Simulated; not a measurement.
**Li₂Pd: a line through an energy map**

Aim: follow the energy of Li₂Pd (P6/mmm, No. 191; 3 atoms in the cell) along one coordinate, volume per atom, with the other held at c/a of the conventional cell = 0.651.

Method: DFT PBEsol, scalar-relativistic, plane waves, PAW.

18 further runs of the same task are left out: 1 that didn't finish, 17 set aside as unsound or not needed.

### 1 Starting point

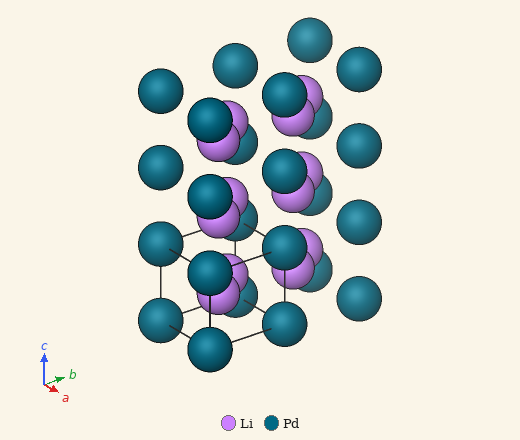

Start, viewed slightly off an axis; lithium purple, palladium blue. 1×2×3 cells are drawn. Atoms on the faces are drawn again on the opposite ones.

Coordinates:

```
Li Pd
1.0
     4.20086    0.00000    0.00000
    -2.10043    3.63805    0.00000
     0.00000    0.00000    2.66210
Li Pd
2 1
Direct
  0.33333 0.66667 0.50000
  0.66667 0.33333 0.50000
  0.00000 0.00000 0.00000
```

This cell was relaxed beforehand with the same method: volume 13.56 Å³/atom, gap on the mesh none (metal).

### 2 What is varied

The energy is mapped over volume and the cell's shape.

The axes are (1) volume per atom: 7 values from 11.93 to 15.19 Å³; (2) c/a of the conventional cell: 7 values from 0.585 to 0.687.

Nothing else is relaxed (symmetry fixes all fractional coordinates). Energies count from the relaxed crystal. Points are written as (first, second).

### 3 Grid point (11.93 Å³, 0.651)

input.yaml

```yaml
crystal:
  lattice:
    - [3.9898275821, 0.0, 0.0]
    - [-1.994913791, 3.4552920428, 0.0]
    - [0.0, 0.0, 2.5969787732]
  atoms:
    - { symbol: Li, position: [0.3333333333, 0.6666666667, 0.5] }
    - { symbol: Li, position: [0.6666666667, 0.3333333333, 0.5] }
    - { symbol: Pd, position: [0.0, 0.0, 0.0] }
basis:
  ecutwfc: 520.0
kpoints:
  mp_grid: { grid: [12, 12, 16] }
hamiltonian:
  xc: pbesol
  pseudopotentials: { kind: paw }
scf:
  occupations: { method: gaussian, width: 0.15 }
output:
  forces: true
  stress: true
  eigenvalues: true
```

On the command line:

```sh
$ dft run input.yaml --threads 1 --pin off --max-ram 2048MiB --backend cpu --events-out ev --progress --plain --runs-dir out
```

The log of the run:

```text
Warning: RAYON_NUM_THREADS=1 ignored (pool sized by the plan → 1); use --threads N
Engine: dft, aarch64-unknown-linux-gnu
Pseudopotentials: kind: paw
Pseudopotential: Li, paw, valence charge 3, recommended cutoff 420 eV (normal), Li.paw
Pseudopotential: Pd, paw, valence charge 18, recommended cutoff 420 eV (normal), Pd.paw
Functional definition: PBEsol
  exchange = pbesol_x
  correlation = pbesol_c
Crystal: 3 atoms, lattice volume = 35.802 Å³
Basis set: ecut = 520 eV, 963 PW (Γ), exchange–correlation on 60×60×40 points (8 copies of the dense FFT grid, shifted against one another)
Bands: 16, of which v1, the nominal top of the filled ones, is band 12 counted from 1 (11 counted from 0)
Symmetry: 24 space group operations
Space group: P6/mmm (ITA 191), of the structure as read, at distance tolerance 3.3e-5 Å
k-points: 171 of 2304
Non-local potential: Li, projectors of the file, l = 0: 3, l = 1: 2, l = 2: 1
Non-local potential: Pd, projectors of the file, l = 0: 2, l = 1: 2, l = 2: 2, l = 3: 1
PAW form: soft (Blöchl's): semilocal exchange-correlation on the pseudo side does not see the compensation charge
PAW frozen core: Pd, regenerated for the run's functional, and the local potential with it (the file was generated under x = pbe(κ = 0.804, μ = 0.2195149727645171), c = pbe(β = 0.06672455060314922))
PAW one-centre angular grid: Li, 110 points (default); XC on 64 Gauss nodes
PAW one-centre angular grid: Pd, 590 points (default); XC on 64 Gauss nodes
Initial density: superposition of atomic densities (neutral atoms: chi_scale 0, normalization atom), corrected by the library's trained network
Initial wavefunctions: pseudopotential atomic-orbital guess
Functional: x = pbesol(κ = 0.804, μ = 0.12345679012345678), c = pbesol(β = 0.046)
SCF iter   1: F=—  HF=-7313.534089 eV  |F-HF|=—  |Δ(HF+E_count)|=         —  Δρ=7.55e-3  dr2=1.75e-2  ethr=1.77e-3  ⟨swp⟩=4.9  Hψ=12509  notcnv=0
preconditioner: auto → none  [metal: Δε(μ)=0.058 eV  Ē_g=8.277 eV  σ=0.150 eV  W_gap=0.21  n_scr=8 (ndim 8)  ℏωp=21.5 eV  f_vac=0.000  D(μ)=0.48/eV (n_scr^D=0)  sad-step TF]
SCF iter   2: F=—  HF=-7313.530547 eV  |F-HF|=—  |Δ(HF+E_count)|=   3.54e-3  Δρ=3.59e-3  dr2=4.77e-3  ethr=7.28e-5  ⟨swp⟩=1.2  Hψ=4180  notcnv=0
SCF iter   3: F=—  HF=-7313.529342 eV  |F-HF|=—  |Δ(HF+E_count)|=   1.20e-3  Δρ=3.47e-4  dr2=5.10e-5  ethr=1.99e-5  ⟨swp⟩=2.5  Hψ=4163  notcnv=0
SCF iter   4: F=—  HF=-7313.529336 eV  |F-HF|=—  |Δ(HF+E_count)|=   6.04e-6  Δρ=8.10e-5  dr2=1.47e-6  ethr=2.13e-7  ⟨swp⟩=2.5  Hψ=4204  notcnv=0
iter 5 did not close the SCF: its close was put off for the readings that it lacked (scf_convergence_deferred on its scf_iter line)
SCF iter   5: F=-7313.529336 eV  HF=-7313.529336 eV  |F-HF|=1.90e-9  |Δ(HF+E_count)|=   3.68e-7  Δρ=9.75e-6  dr2=1.89e-8  ethr=6.13e-9  ⟨swp⟩=2.0  Hψ=4519  notcnv=0
SCF iter   6: F=-7313.529336 eV  HF=-7313.529336 eV  |F-HF|=2.00e-11  |Δ(HF+E_count)|=   6.79e-9  Δρ=1.34e-6  dr2=1.87e-10  ethr=7.89e-11  ⟨swp⟩=1.8  Hψ=8555  notcnv=0
SCF 1 converged in 6 iterations: F = -7313.529336 eV  dr2 = 1.87e-10
SCF converged after 6 iterations
Free energy (F): -7313.529336 eV
Harris-Foulkes:  -7313.529336 eV  (|F-HF|=2.00e-11)
Internal energy: -7313.523690 eV  (E = F + TS)
E sigma→0 (E₀):  -7313.526513 eV
Entropy (-TS):   -0.005646 eV (-1.882 meV/atom)
Fermi energy:    10.432674 eV
--- Per-component energies (eV) ---
  E_band       = -432.578288
  E_kinetic    = 564.874020
  E_local      = -2844.816185  (includes V_loc(G=0)·N_el)
  E_nonlocal   = 152.341842
  E_hartree    = 1145.660036
  E_xc         = -191.083579
  E_vxc        = -241.576804  (∫ρ·V_xc dr)
  E_paw        = -3724.822670  (= ΣΔE_a)
  E_vpaw       = -354.720982  (= ΣTr[D̂ρ^β])
  E_aug_tail   = -0.000135  (compensation charges beyond the density's cutoff)
  E_ewald      = -2415.979543
  E_core_change = 0.302524  (= ΣΔE_core)
  E_smearing   = -0.005646  (= −TS)
  E_closure    = 0.000000  (closes the sum)
  Σ components = -7313.529336   (vs F -7313.529336, Δ=0.00e0)
--- Forces (eV/Å), atoms counted from 1 ---
  atom   1  Li     0.00000000    -0.00000000     0.00000000
  atom   2  Li    -0.00000000     0.00000000     0.00000000
  atom   3  Pd     0.00000000     0.00000000     0.00000000
  max |Σ_I F_I| component: 2.31e-18 eV/Å
--- Stress (GPa, compression-positive) ---
        8.826800       0.000000       0.000000
        0.000000       8.826800       0.000000
        0.000000       0.000000       9.247975
  P = ⅓ Tr σ = 8.9672 GPa (89.672 kbar)
--- Band table (eV; the first three rows and the last of 171) ---
  k-point 0: bands = ["-73.8152", "-39.5531", "-39.5531", "-39.4093", "-34.6665", "-34.4924", "4.6890", "6.0368", "6.8945", "6.8945", "9.1910", "9.1910", "14.9699", "14.9699", "16.6325", "16.6325"]
  k-point 1: bands = ["-73.8137", "-39.5516", "-39.5516", "-39.4249", "-34.6648", "-34.4911", "4.7950", "6.1037", "6.9293", "6.9293", "9.0379", "9.0379", "15.1935", "15.1935", "16.6517", "16.6517"]
  k-point 2: bands = ["-73.8094", "-39.5472", "-39.5472", "-39.4693", "-34.6597", "-34.4875", "5.0830", "6.3239", "7.0299", "7.0299", "8.6472", "8.6472", "15.7985", "15.7985", "16.7082", "16.7082"]
  k-point 170: bands = ["-73.7752", "-39.8104", "-39.5144", "-39.5144", "-34.5409", "-34.5409", "6.2388", "6.2388", "7.8425", "7.8425", "9.2020", "11.7510", "12.6790", "12.6790", "16.5141", "18.0841"]
```

It took 12 s on 1 thread of Arm Neoverse N1, shared host; peak memory 0.38 GiB.

That is 40.7 meV/atom from the zero.

### 4 Grid point (12.48 Å³, 0.651)

input.yaml, as its differences from that of step 3:

```diff
@@ -2,5 +2,5 @@
   lattice:
-    - [3.9898275821, 0.0, 0.0]
-    - [-1.994913791, 3.4552920428, 0.0]
-    - [0.0, 0.0, 2.5969787732]
+    - [4.0494450387, 0.0, 0.0]
+    - [-2.0247225193, 3.5069222747, 0.0]
+    - [0.0, 0.0, 2.6357837757]
   atoms:
```

On the command line:

```sh
$ dft run input.yaml --threads 1 --pin off --max-ram 2048MiB --backend cpu --events-out ev --progress --plain --runs-dir out
```

The log of the run:

```text
[... 32 lines left out ...]
SCF 1 converged in 6 iterations: F = -7313.600184 eV  dr2 = 2.10e-10
SCF converged after 6 iterations
Free energy (F): -7313.600184 eV
Harris-Foulkes:  -7313.600184 eV  (|F-HF|=1.09e-11)
Internal energy: -7313.593974 eV  (E = F + TS)
E sigma→0 (E₀):  -7313.597079 eV
Entropy (-TS):   -0.006211 eV (-2.070 meV/atom)
Fermi energy:    9.817745 eV
--- Per-component energies (eV) ---
  E_band       = -445.001025
  E_kinetic    = 563.515443
  E_local      = -2902.751728  (includes V_loc(G=0)·N_el)
  E_nonlocal   = 152.379885
  E_hartree    = 1168.646716
  E_xc         = -190.485794
  E_vxc        = -240.777365  (∫ρ·V_xc dr)
  E_paw        = -3724.790317  (= ΣΔE_a)
  E_vpaw       = -354.660391  (= ΣTr[D̂ρ^β])
  E_aug_tail   = -0.000122  (compensation charges beyond the density's cutoff)
  E_ewald      = -2380.410581
  E_core_change = 0.302524  (= ΣΔE_core)
  E_smearing   = -0.006211  (= −TS)
  E_closure    = 0.000000  (closes the sum)
  Σ components = -7313.600184   (vs F -7313.600184, Δ=0.00e0)
--- Forces (eV/Å), atoms counted from 1 ---
  atom   1  Li    -0.00000000     0.00000000     0.00000000
  atom   2  Li     0.00000000    -0.00000000    -0.00000000
  atom   3  Pd     0.00000000     0.00000000     0.00000000
  max |Σ_I F_I| component: 2.31e-18 eV/Å
--- Stress (GPa, compression-positive) ---
        5.526154      -0.000000       0.000000
       -0.000000       5.526154      -0.000000
        0.000000      -0.000000       4.285379
  P = ⅓ Tr σ = 5.1126 GPa (51.126 kbar)
--- Band table (eV; the first three rows and the last of 171) ---
  k-point 0: bands = ["-74.3184", "-40.0563", "-40.0563", "-39.9361", "-35.2975", "-35.1460", "4.2368", "5.6474", "6.4637", "6.4637", "8.6083", "8.6083", "14.2639", "14.2639", "15.8416", "15.8416"]
  k-point 1: bands = ["-74.3172", "-40.0550", "-40.0550", "-39.9495", "-35.2960", "-35.1449", "4.3361", "5.7134", "6.4964", "6.4964", "8.4672", "8.4672", "14.4745", "14.4745", "15.8625", "15.8625"]
  k-point 2: bands = ["-74.3136", "-40.0513", "-40.0513", "-39.9876", "-35.2917", "-35.1418", "4.6089", "5.9266", "6.5909", "6.5909", "8.1055", "8.1055", "15.0475", "15.0475", "15.9242", "15.9242"]
  k-point 170: bands = ["-74.2855", "-40.2806", "-40.0234", "-40.0234", "-35.1887", "-35.1887", "5.8429", "5.8429", "7.3516", "7.3516", "8.6169", "11.1382", "12.0465", "12.0465", "15.6240", "17.1874"]
```

It took 15 s on 1 thread of Arm Neoverse N1, shared host; peak memory 0.39 GiB.

That is 17.0 meV/atom from the zero.

### 5 Point (13.02 Å³, 0.651)

input.yaml, as its differences from that of step 4:

```diff
@@ -2,5 +2,5 @@
   lattice:
-    - [4.0494450387, 0.0, 0.0]
-    - [-2.0247225193, 3.5069222747, 0.0]
-    - [0.0, 0.0, 2.6357837757]
+    - [4.1072517768, 0.0, 0.0]
+    - [-2.0536258884, 3.5569843785, 0.0]
+    - [0.0, 0.0, 2.6734101815]
   atoms:
```

On the command line:

```sh
$ dft run input.yaml --threads 1 --pin off --max-ram 2048MiB --backend cpu --events-out ev --progress --plain --runs-dir out
```

The log of the run:

```text
Warning: RAYON_NUM_THREADS=1 ignored (pool sized by the plan → 1); use --threads N
[... 7 set-up lines as earlier in the session ...]
Crystal: 3 atoms, lattice volume = 39.057 Å³
Basis set: ecut = 520 eV, 1023 PW (Γ), exchange–correlation on 64×64×40 points (8 copies of the dense FFT grid, shifted against one another)
Bands: 16, of which v1, the nominal top of the filled ones, is band 12 counted from 1 (11 counted from 0)
[... 1 set-up line as earlier in the session ...]
Space group: P6/mmm (ITA 191), of the structure as read, at distance tolerance 3.4e-5 Å
k-points: 171 of 2304
[... 9 set-up lines as earlier in the session ...]
SCF iter   1: F=—  HF=-7313.640863 eV  |F-HF|=—  |Δ(HF+E_count)|=         —  Δρ=7.54e-3  dr2=2.13e-2  ethr=1.77e-3  ⟨swp⟩=4.7  Hψ=12354  notcnv=0
preconditioner: auto → none  [metal: Δε(μ)=0.055 eV  Ē_g=7.727 eV  σ=0.150 eV  W_gap=0.20  n_scr=8 (ndim 8)  ℏωp=20.6 eV  f_vac=0.000  D(μ)=0.58/eV (n_scr^D=0)  sad-step TF]
SCF iter   2: F=—  HF=-7313.637127 eV  |F-HF|=—  |Δ(HF+E_count)|=   3.74e-3  Δρ=3.57e-3  dr2=5.77e-3  ethr=8.89e-5  ⟨swp⟩=1.1  Hψ=4157  notcnv=0
SCF iter   3: F=—  HF=-7313.635866 eV  |F-HF|=—  |Δ(HF+E_count)|=   1.26e-3  Δρ=3.73e-4  dr2=7.42e-5  ethr=2.40e-5  ⟨swp⟩=2.4  Hψ=4044  notcnv=0
SCF iter   4: F=—  HF=-7313.635859 eV  |F-HF|=—  |Δ(HF+E_count)|=   6.98e-6  Δρ=7.87e-5  dr2=1.53e-6  ethr=3.09e-7  ⟨swp⟩=2.5  Hψ=4043  notcnv=0
iter 5 did not close the SCF: its close was put off for the readings that it lacked (scf_convergence_deferred on its scf_iter line)
SCF iter   5: F=-7313.635858 eV  HF=-7313.635858 eV  |F-HF|=5.52e-9  |Δ(HF+E_count)|=   3.88e-7  Δρ=9.61e-6  dr2=1.73e-8  ethr=6.37e-9  ⟨swp⟩=2.0  Hψ=4455  notcnv=0
SCF iter   6: F=-7313.635858 eV  HF=-7313.635858 eV  |F-HF|=1.82e-12  |Δ(HF+E_count)|=   8.62e-9  Δρ=1.21e-6  dr2=1.75e-10  ethr=7.21e-11  ⟨swp⟩=1.7  Hψ=8511  notcnv=0
SCF 1 converged in 6 iterations: F = -7313.635858 eV  dr2 = 1.75e-10
SCF converged after 6 iterations
Free energy (F): -7313.635858 eV
Harris-Foulkes:  -7313.635858 eV  (|F-HF|=1.82e-12)
Internal energy: -7313.629123 eV  (E = F + TS)
E sigma→0 (E₀):  -7313.632491 eV
Entropy (-TS):   -0.006735 eV (-2.245 meV/atom)
Fermi energy:    9.255763 eV
--- Per-component energies (eV) ---
  E_band       = -456.374365
  E_kinetic    = 562.316336
  E_local      = -2957.669873  (includes V_loc(G=0)·N_el)
  E_nonlocal   = 152.435734
  E_hartree    = 1190.604993
  E_xc         = -189.935631
  E_vxc        = -240.041321  (∫ρ·V_xc dr)
  E_paw        = -3724.775146  (= ΣΔE_a)
  E_vpaw       = -354.625164  (= ΣTr[D̂ρ^β])
  E_aug_tail   = -0.000118  (compensation charges beyond the density's cutoff)
  E_ewald      = -2346.907943
  E_core_change = 0.302524  (= ΣΔE_core)
  E_smearing   = -0.006735  (= −TS)
  E_closure    = 0.000000  (closes the sum)
  Σ components = -7313.635858   (vs F -7313.635858, Δ=0.00e0)
--- Forces (eV/Å), atoms counted from 1 ---
  atom   1  Li    -0.00000000     0.00000000     0.00000000
  atom   2  Li     0.00000000    -0.00000000     0.00000000
  atom   3  Pd     0.00000000    -0.00000000     0.00000000
  max |Σ_I F_I| component: 2.31e-18 eV/Å
--- Stress (GPa, compression-positive) ---
        2.841730       0.000000       0.000000
        0.000000       2.841730       0.000000
        0.000000       0.000000       0.408404
  P = ⅓ Tr σ = 2.0306 GPa (20.306 kbar)
--- Band table (eV; the first three rows and the last of 171) ---
  k-point 0: bands = ["-74.7775", "-40.5156", "-40.5156", "-40.4149", "-35.8843", "-35.7519", "3.8278", "5.2933", "6.0691", "6.0691", "8.0776", "8.0776", "13.6185", "13.6185", "15.1165", "15.1165"]
  k-point 1: bands = ["-74.7764", "-40.5144", "-40.5144", "-40.4264", "-35.8830", "-35.7510", "3.9216", "5.3579", "6.0999", "6.0999", "7.9471", "7.9471", "13.8175", "13.8175", "15.1388", "15.1388"]
  k-point 2: bands = ["-74.7735", "-40.5112", "-40.5112", "-40.4592", "-35.8794", "-35.7483", "4.1817", "5.5634", "6.1889", "6.1889", "7.6112", "7.6112", "14.3617", "14.3617", "15.2047", "15.2047"]
  k-point 170: bands = ["-74.7501", "-40.7121", "-40.4875", "-40.4875", "-35.7897", "-35.7897", "5.4805", "5.4805", "6.9028", "6.9028", "8.0844", "10.5807", "11.4679", "11.4679", "14.8101", "16.3647"]
```

It took 12 s on 1 thread of Arm Neoverse N1, shared host; peak memory 0.39 GiB.

On the map this point reads 5.1 meV/atom.

### 6 Grid point (13.56 Å³, 0.651)

input.yaml, as its differences from that of step 5:

```diff
@@ -2,5 +2,5 @@
   lattice:
-    - [4.1072517768, 0.0, 0.0]
-    - [-2.0536258884, 3.5569843785, 0.0]
-    - [0.0, 0.0, 2.6734101815]
+    - [4.1635323294, 0.0, 0.0]
+    - [-2.0817661647, 3.6057247667, 0.0]
+    - [0.0, 0.0, 2.7100431932]
   atoms:
```

On the command line:

```sh
$ dft run input.yaml --threads 1 --pin off --max-ram 2048MiB --backend cpu --events-out ev --progress --plain --runs-dir out
```

The log of the run:

```text
Warning: RAYON_NUM_THREADS=1 ignored (pool sized by the plan → 1); use --threads N
[... 7 set-up lines as earlier in the session ...]
Crystal: 3 atoms, lattice volume = 40.685 Å³
Basis set: ecut = 520 eV, 1109 PW (Γ), exchange–correlation on 64×64×48 points (8 copies of the dense FFT grid, shifted against one another)
Bands: 16, of which v1, the nominal top of the filled ones, is band 12 counted from 1 (11 counted from 0)
[... 2 set-up lines as earlier in the session ...]
k-points: 171 of 2304
[... 9 set-up lines as earlier in the session ...]
SCF iter   1: F=—  HF=-7313.648733 eV  |F-HF|=—  |Δ(HF+E_count)|=         —  Δρ=7.65e-3  dr2=2.41e-2  ethr=1.77e-3  ⟨swp⟩=4.5  Hψ=12265  notcnv=0
preconditioner: auto → none  [metal: Δε(μ)=0.043 eV  Ē_g=7.483 eV  σ=0.150 eV  W_gap=0.16  n_scr=8 (ndim 8)  ℏωp=20.2 eV  f_vac=0.000  D(μ)=0.62/eV (n_scr^D=0)  sad-step TF]
SCF iter   2: F=—  HF=-7313.644794 eV  |F-HF|=—  |Δ(HF+E_count)|=   3.94e-3  Δρ=3.63e-3  dr2=6.54e-3  ethr=1.00e-4  ⟨swp⟩=1.0  Hψ=4131  notcnv=0
SCF iter   3: F=—  HF=-7313.643457 eV  |F-HF|=—  |Δ(HF+E_count)|=   1.34e-3  Δρ=3.90e-4  dr2=8.98e-5  ethr=2.72e-5  ⟨swp⟩=2.3  Hψ=3857  notcnv=0
SCF iter   4: F=—  HF=-7313.643443 eV  |F-HF|=—  |Δ(HF+E_count)|=   1.40e-5  Δρ=7.89e-5  dr2=1.59e-6  ethr=3.74e-7  ⟨swp⟩=2.5  Hψ=4126  notcnv=0  defer=1
iter 5 did not close the SCF: its close was put off for the readings that it lacked (scf_convergence_deferred on its scf_iter line)
SCF iter   5: F=-7313.643442 eV  HF=-7313.643442 eV  |F-HF|=5.10e-9  |Δ(HF+E_count)|=   4.29e-7  Δρ=1.07e-5  dr2=2.15e-8  ethr=6.63e-9  ⟨swp⟩=2.0  Hψ=4467  notcnv=0  defer=1
SCF iter   6: F=-7313.643442 eV  HF=-7313.643442 eV  |F-HF|=1.09e-11  |Δ(HF+E_count)|=   9.94e-9  Δρ=1.45e-6  dr2=2.92e-10  ethr=8.96e-11  ⟨swp⟩=1.8  Hψ=8639  notcnv=0
SCF 1 converged in 6 iterations: F = -7313.643442 eV  dr2 = 2.92e-10
SCF converged after 6 iterations
Free energy (F): -7313.643442 eV
Harris-Foulkes:  -7313.643442 eV  (|F-HF|=1.09e-11)
Internal energy: -7313.636219 eV  (E = F + TS)
E sigma→0 (E₀):  -7313.639830 eV
Entropy (-TS):   -0.007224 eV (-2.408 meV/atom)
Fermi energy:    8.739581 eV
--- Per-component energies (eV) ---
  E_band       = -466.854076
  E_kinetic    = 561.251494
  E_local      = -3009.983038  (includes V_loc(G=0)·N_el)
  E_nonlocal   = 152.505530
  E_hartree    = 1211.671310
  E_xc         = -189.426311
  E_vxc        = -239.359687  (∫ρ·V_xc dr)
  E_paw        = -3724.773986  (= ΣΔE_a)
  E_vpaw       = -354.610741  (= ΣTr[D̂ρ^β])
  E_aug_tail   = -0.000129  (compensation charges beyond the density's cutoff)
  E_ewald      = -2315.183612
  E_core_change = 0.302524  (= ΣΔE_core)
  E_smearing   = -0.007224  (= −TS)
  E_closure    = -0.000000  (closes the sum)
  Σ components = -7313.643442   (vs F -7313.643442, Δ=0.00e0)
--- Forces (eV/Å), atoms counted from 1 ---
  atom   1  Li    -0.00000000     0.00000000     0.00000000
  atom   2  Li     0.00000000    -0.00000000     0.00000000
  atom   3  Pd    -0.00000000     0.00000000     0.00000000
  max |Σ_I F_I| component: 4.63e-18 eV/Å
--- Stress (GPa, compression-positive) ---
        0.647814       0.000000       0.000000
        0.000000       0.647814       0.000000
        0.000000       0.000000      -2.638084
  P = ⅓ Tr σ = -0.4475 GPa (-4.475 kbar)
--- Band table (eV; the first three rows and the last of 171) ---
  k-point 0: bands = ["-75.1988", "-40.9373", "-40.9373", "-40.8530", "-36.4331", "-36.3170", "3.4554", "4.9685", "5.7053", "5.7053", "7.5911", "7.5911", "13.0246", "13.0246", "14.4474", "14.4474"]
  k-point 1: bands = ["-75.1979", "-40.9363", "-40.9363", "-40.8630", "-36.4320", "-36.3162", "3.5445", "5.0313", "5.7344", "5.7344", "7.4701", "7.4701", "13.2132", "13.2132", "14.4709", "14.4709"]
  k-point 2: bands = ["-75.1955", "-40.9336", "-40.9336", "-40.8913", "-36.4289", "-36.3138", "3.7939", "5.2292", "5.8184", "5.8184", "7.1573", "7.1573", "13.7312", "13.7312", "14.5405", "14.5405"]
  k-point 170: bands = ["-75.1760", "-41.1104", "-40.9132", "-40.9132", "-36.3505", "-36.3505", "5.1465", "5.1465", "6.4900", "6.4900", "7.5963", "10.0698", "10.9351", "10.9351", "14.0612", "15.6052"]
```

It took 13 s on 1 thread of Arm Neoverse N1, shared host; peak memory 0.4 GiB.

On the map this point reads 2.6 meV/atom.

(Continued in part 2 of 2.)
